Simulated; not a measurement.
# Which axis? Three views of CrCl₃

CrCl₃ in the trigonal space group R3̄, with a = 6.008 Å and c = 18.040 Å. Cell and atoms were relaxed with r²SCAN.

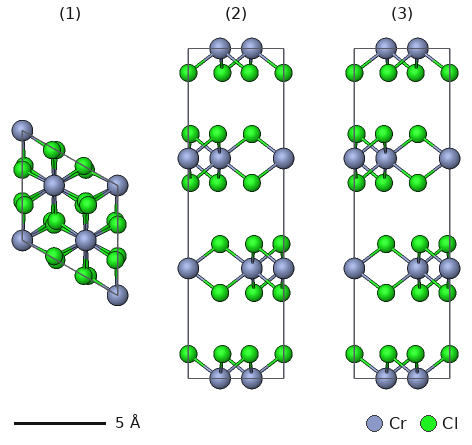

**Which panel looks down c?** Panel (1). Down c the outline of a hexagonal cell is a rhombus with angles of 60° and 120°, 6.01 Å on a side. The other two show rectangles of 5.20 by 18.04 Å, since a and b make an angle of 120° and so one of them is seen foreshortened.

Measured cost: 6.5 min on 1 thread of Arm Neoverse V2, shared host (cell relaxation, r2SCAN, spin-polarised, CrCl3, 8 atoms, k-mesh 6×6×6, cutoff 500 eV).
